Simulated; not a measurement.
# C₂H₂ClFOSi: single points with varied inputs, part 2 of 2

Gaussian basis; the settings change from run to run. Earlier steps stand in the parts before.

**7. BLYP/def2-TZVPP**

This run has coordinates scaled by 0.92, a grid of angular degree 11, D3(BJ) with three-body dispersion.

in.yaml reads:

```yaml
crystal:
  periodic: [false, false, false]
  atoms:
    - {symbol: F, position_ang: [0.611092, -1.224782, 1.625656]}
    - {symbol: C, position_ang: [0.354443, -0.526135, 0.662906]}
    - {symbol: C, position_ang: [1.061063, -0.226771, -0.299998]}
    - {symbol: O, position_ang: [0.366583, 0.517929, -1.085561]}
    - {symbol: Si, position_ang: [-0.866954, 0.310823, -0.155571]}
    - {symbol: Cl, position_ang: [-1.556180, 1.901273, 0.533793]}
    - {symbol: H, position_ang: [1.994746, -0.446811, -0.572903]}
    - {symbol: H, position_ang: [-1.880061, -0.358148, -0.759567]}
basis:
  gaussian: {orbitals: def2-TZVPP, final_grid: {core_spheres: 5, valence_spheres: 4, degree: 11}}
hamiltonian: {xc: {name: BLYP}, dispersion: d3bjatm}
output: {forces: true}
```

Launch:

```
$ dft run in.yaml --threads 4 --pin off --events-out ev --progress --plain --max-ram 10444MiB
```

Output (excerpt; [...] marks lines left out):

```text
Functional definition: BLYP
  name "BLYP"
  cite "Becke, Phys. Rev. A 38, 3098 (1988) doi:10.1103/PhysRevA.38.3098"
  cite "Lee, Yang & Parr, Phys. Rev. B 37, 785 (1988) doi:10.1103/PhysRevB.37.785"
[...]
1367 factors; their error is unknown
[...]
mean field -27270.38857165 eV, -1002.1682954749 hartree, gradient 4.2e-5 eV, S^2 0.000000; 0 other end points of the search recorded, 0 dependent functions left out
[...]
reference -27270.38894583 eV, -1002.1683092257 hartree; 31, 31 occupied and 205, 205 virtual orbitals, 1367 factors
Total energy: -27270.85594613 eV, -1002.1854711701 hartree
Atom 0 at     0.611092    -1.224782     1.625656 Å, force     1.627817    -4.905765     6.831902 eV/Å
Atom 1 at     0.354443    -0.526135     0.662906 Å, force    -3.473319    -0.616263     3.758426 eV/Å
Atom 2 at     1.061063    -0.226771    -0.299998 Å, force     5.138539    -0.323673    -2.710090 eV/Å
Atom 3 at     0.366583     0.517929    -1.085561 Å, force     0.810714     4.813223    -8.064878 eV/Å
Atom 4 at    -0.866954     0.310823    -0.155571 Å, force    -3.672325    -1.020346     0.385767 eV/Å
Atom 5 at    -1.556180     1.901273     0.533793 Å, force    -2.218164     4.708815     2.042902 eV/Å
Atom 6 at     1.994746    -0.446811    -0.572903 Å, force     3.949409    -1.036306    -0.952540 eV/Å
Atom 7 at    -1.880061    -0.358148    -0.759567 Å, force    -2.162670    -1.619685    -1.291490 eV/Å
Dipole moment:     0.016467    -0.084815    -0.003311 e Å
```

Wall time 1.4 s (4 threads of AMD EPYC 7B13, shared host).

Largest force 9.427 eV/Å, dipole 0.42 D.

**8. wB97M-V/6-31++G****

Options: the search for lower states set to off.

in.yaml reads:

```yaml
crystal:
  periodic: [false, false, false]
  atoms:
    - {symbol: F, position_ang: [0.664230, -1.331285, 1.767017]}
    - {symbol: C, position_ang: [0.385264, -0.571886, 0.720550]}
    - {symbol: C, position_ang: [1.153329, -0.246490, -0.326085]}
    - {symbol: O, position_ang: [0.398460, 0.562966, -1.179957]}
    - {symbol: Si, position_ang: [-0.942342, 0.337851, -0.169099]}
    - {symbol: Cl, position_ang: [-1.691500, 2.066601, 0.580210]}
    - {symbol: H, position_ang: [2.168202, -0.485664, -0.622721]}
    - {symbol: H, position_ang: [-2.043544, -0.389291, -0.825616]}
basis:
  gaussian: {orbitals: "6-31++G**"}
hamiltonian: {xc: {name: wB97M-V}}
scf: {lower_state_search: off}
output: {forces: true}
```

The command is unchanged.

Output (excerpt; [...] marks lines left out):

```text
Functional definition: wB97M-V
  name "wB97M-V"
  cite "Mardirossian & Head-Gordon, J. Chem. Phys. 144, 214110 (2016) doi:10.1063/1.4952647"
  cite "Becke, J. Chem. Phys. 107, 8554 (1997) doi:10.1063/1.475007"
  cite "Vydrov & Van Voorhis, J. Chem. Phys. 133, 244103 (2010) doi:10.1063/1.3521275"
  # Of w^i u^j: cxij and so on, Table III.
[...]
  gx(w, u) = 1 - cx + cx01*u + cx10*w
  gss(w, u) = css00 + css04*u^4 + css10*w + css20*w^2 + css43*w^4*u^3
  gos(w, u) = cos00 + cos10*w + (cos20 + cos21*u)*w^2 + (cos60 + cos61*u)*w^6
[...]
      + integral(e_c_pw_mod_opposite_spin*gos(b97_w_opposite, b97_u_opposite)) + vv10(b, c)
[...]
1153 factors; integrals over basis functions are off by at most 7.9e-4 eV
314 factors; integrals over basis functions are off by at most 1.6e-5 eV
[...]
Total energy: -27267.49459790 eV, -1002.0619439013 hartree
Atom 0 at     0.664230    -1.331285     1.767017 Å, force     0.175107    -0.454459     0.609695 eV/Å
Atom 1 at     0.385264    -0.571886     0.720550 Å, force    -0.203744     0.392948    -0.411225 eV/Å
Atom 2 at     1.153329    -0.246490    -0.326085 Å, force     0.505425    -0.237669     0.075800 eV/Å
Atom 3 at     0.398460     0.562966    -1.179957 Å, force     0.160248     0.287041    -0.475260 eV/Å
Atom 4 at    -0.942342     0.337851    -0.169099 Å, force    -0.661080    -0.264835     0.050435 eV/Å
Atom 5 at    -1.691500     2.066601     0.580210 Å, force    -0.074580     0.228356     0.105324 eV/Å
Atom 6 at     2.168202    -0.485664    -0.622721 Å, force     0.022022    -0.005387    -0.006223 eV/Å
Atom 7 at    -2.043544    -0.389291    -0.825616 Å, force     0.076602     0.054007     0.051454 eV/Å
Dipole moment:    -0.016985    -0.198705    -0.097761 e Å
Checks for a lower state left out: stability, starts, cluster_reference, orbital_swaps, neighbouring_geometries, increment
```

It took 4.2 s on 4 threads of AMD EPYC 7B13, shared host.

Largest force 0.780 eV/Å, dipole 1.07 D.

**9. PBE-QIDH/def2-SVP**

Set apart from the defaults: charge -1, multiplicity 2, a grid of angular degree 23, a point charge of 1.00 e beside it, high accuracy.

Changes to in.yaml since step 8:

```diff
@@ -12,5 +12,7 @@
 basis:
-  gaussian: {orbitals: "6-31++G**"}
-hamiltonian: {xc: {name: wB97M-V}}
-scf: {lower_state_search: off}
+  gaussian: {orbitals: def2-SVP, final_grid: {core_spheres: 8, valence_spheres: 7, degree: 23}, point_charges: [{charge: 1.00, position_ang: [4.929, 0.683, 0.767]}]}
+total_charge: -1
+magnetization: {spin_polarized: true, initial_magnetization: 1}
+hamiltonian: {xc: {name: PBE-QIDH}}
+accuracy: high
 output: {forces: true}
```

Launched as before.

Output (excerpt; [...] marks lines left out):

```text
Functional definition: PBE-QIDH
  name "PBE-QIDH"
  cite "Brémond, Sancho-García, Pérez-Jiménez & Adamo, J. Chem. Phys. 141, 031101 (2014) doi:10.1063/1.4890314"
  cite "Perdew, Burke & Ernzerhof, Phys. Rev. Lett. 77, 3865 (1996) doi:10.1103/PhysRevLett.77.3865"
[...]
2206 factors; integrals over basis functions are off by at most 4.4e-8 eV
[...]
mean field -27229.08778933 eV, -1000.6505197192 hartree, gradient 6.9e-8 eV, S^2 0.756871; 2 other end points of the search recorded, 0 dependent functions left out
14 core orbitals not correlated: weight in the atoms' cores, before any rotation towards them, 1.000 or more for the frozen orbitals, at most 0.000 for the correlated occupied ones
reference -27229.08779033 eV, -1000.6505197561 hartree; 18, 17 occupied and 70, 71 virtual orbitals, 2206 factors
second order -25.86462142 eV of doubles, -0.00000000 eV of singles
[...]
Total energy: -27237.70933080 eV, -1000.9673555246 hartree
Atom 0 at     0.664230    -1.331285     1.767017 Å, force     0.651775    -1.032319     1.262788 eV/Å
Atom 1 at     0.385264    -0.571886     0.720550 Å, force    -4.584039     0.993576     1.294424 eV/Å
Atom 2 at     1.153329    -0.246490    -0.326085 Å, force     4.523320     0.344905    -2.810338 eV/Å
Atom 3 at     0.398460     0.562966    -1.179957 Å, force    -0.489832     0.407566    -0.607363 eV/Å
Atom 4 at    -0.942342     0.337851    -0.169099 Å, force     1.651145    -2.361350     0.963350 eV/Å
Atom 5 at    -1.691500     2.066601     0.580210 Å, force    -0.921101     1.378531     0.372198 eV/Å
Atom 6 at     2.168202    -0.485664    -0.622721 Å, force     0.328354    -0.063443    -0.146496 eV/Å
Atom 7 at    -2.043544    -0.389291    -0.825616 Å, force    -0.509114     0.436045    -0.211575 eV/Å
Dipole moment:    -0.816479     0.271265     0.099798 e Å
```

Wall time 9.5 s (4 threads of AMD EPYC 7B13, shared host); peak memory 0.83 GiB.

Largest force 5.336 eV/Å, ⟨S²⟩ 0.757.

**10. CAM-B3LYP/cc-pVDZ**

Set apart from the defaults: atoms shaken by 0.08 Å, high accuracy.

in.yaml reads:

```yaml
crystal:
  periodic: [false, false, false]
  atoms:
    - {symbol: F, position_ang: [0.556491, -1.448016, 1.768696]}
    - {symbol: C, position_ang: [0.439201, -0.477586, 0.742778]}
    - {symbol: C, position_ang: [1.131378, -0.233605, -0.348717]}
    - {symbol: O, position_ang: [0.464017, 0.648789, -1.196020]}
    - {symbol: Si, position_ang: [-0.986158, 0.318138, -0.164989]}
    - {symbol: Cl, position_ang: [-1.667839, 2.068861, 0.505873]}
    - {symbol: H, position_ang: [2.134873, -0.551197, -0.667021]}
    - {symbol: H, position_ang: [-2.170478, -0.288578, -0.823301]}
basis:
  gaussian: {orbitals: cc-pVDZ}
hamiltonian: {xc: {name: CAM-B3LYP}}
accuracy: high
output: {forces: true}
```

Same command.

Output (excerpt; [...] marks lines left out):

```text
Functional definition: CAM-B3LYP
  name "CAM-B3LYP"
  cite "Yanai, Tew & Handy, Chem. Phys. Lett. 393, 51 (2004) doi:10.1016/j.cplett.2004.06.011"
  cite "Iikura, Tsuneda, Yanai & Hirao, J. Chem. Phys. 115, 3540 (2001) doi:10.1063/1.1383587"
  cite "Becke, Phys. Rev. A 38, 3098 (1988) doi:10.1103/PhysRevA.38.3098"
  cite "Lee, Yang & Parr, Phys. Rev. B 37, 785 (1988) doi:10.1103/PhysRevB.37.785"
  cite "Vosko, Wilk & Nusair, Can. J. Phys. 58, 1200 (1980) doi:10.1139/p80-159"
[...]
  # Exact exchange under (alpha + beta erf(omega r))/r, Becke's under what is left of 1/r.
[...]
2314 factors; integrals over basis functions are off by at most 3.7e-9 eV
438 factors; integrals over basis functions are off by at most 2.3e-9 eV
[...]
mean field -27268.67076667 eV, -1002.1051673062 hartree, gradient 8.9e-8 eV, S^2 0.000000; 0 other end points of the search recorded, 0 dependent functions left out
[...]
reference -27268.67078558 eV, -1002.1051680013 hartree; 31, 31 occupied and 71, 71 virtual orbitals, 2314 factors
Total energy: -27268.67078558 eV, -1002.1051680013 hartree
Atom 0 at     0.556491    -1.448016     1.768696 Å, force     0.310979     1.934154    -2.021490 eV/Å
Atom 1 at     0.439201    -0.477586     0.742778 Å, force    -2.346402    -2.338003     2.483686 eV/Å
Atom 2 at     1.131378    -0.233605    -0.348717 Å, force     2.319834     0.380698    -1.477944 eV/Å
Atom 3 at     0.464017     0.648789    -1.196020 Å, force    -1.036461    -1.047479     1.007275 eV/Å
Atom 4 at    -0.986158     0.318138    -0.164989 Å, force     1.185606     0.094658    -0.633280 eV/Å
Atom 5 at    -1.667839     2.068861     0.505873 Å, force    -0.630314     1.358768     0.616861 eV/Å
Atom 6 at     2.134873    -0.551197    -0.667021 Å, force    -0.170597     0.012001     0.053857 eV/Å
Atom 7 at    -2.170478    -0.288578    -0.823301 Å, force     0.367355    -0.394796    -0.028965 eV/Å
Dipole moment:    -0.108534    -0.222591    -0.158087 e Å
```

Run time: 4.5 s. Hardware: 4 threads of AMD EPYC 7B13, shared host.

Largest force 4.140 eV/Å, dipole 1.41 D.

**11. The runs in one table**

```
            level  charge  multiplicity               geometry  functions  energy (eV)   time
    B97/def2-SVPD       1             2                relaxed        153   -27245.570  6.5 s
      B97/pcseg-2       0             3                relaxed        216   -27266.102   11 s
 B97M-V/def2-TZVP       1             2   shaken, point charge        210   -27255.520   17 s
B2GP-PLYP/cc-pVDZ       0             1                 scaled        102   -27253.334    3 s
  r2SCANh/cc-pVTZ       0             3                relaxed        216   -27265.690   43 s
  BLYP/def2-TZVPP       0             1                 scaled        236   -27270.856  1.4 s
wB97M-V/6-31++G**       0             1                relaxed        134   -27267.495  4.2 s
PBE-QIDH/def2-SVP      -1             2  relaxed, point charge        102   -27237.709  9.5 s
CAM-B3LYP/cc-pVDZ       0             1                 shaken        102   -27268.671  4.5 s
```

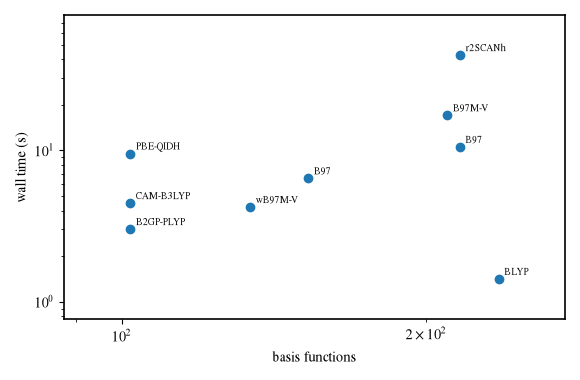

Wall time against the number of basis functions (shared host).

**12. What came out**

The summary covers parts 1 to 2.

| quantity | value |
| --- | --- |
| runs | 9 |
| quickest | BLYP/def2-TZVPP, 1.4 s |
| slowest | r2SCANh/cc-pVTZ, 43 s |

The runs differ in state or geometry as well as level, so their energies can't be set against each other. Run time spans a factor of 30, from BLYP/def2-TZVPP to r2SCANh/cc-pVTZ. The jobs differ in tasks and options as well as level. At the PBE0-D4/def2-TZVP geometry and in the same state, the sound runs without point charges leave forces up to 0.78 eV/Å (wB97M-V/6-31++G**), against 9.4 eV/Å where the atoms were moved.
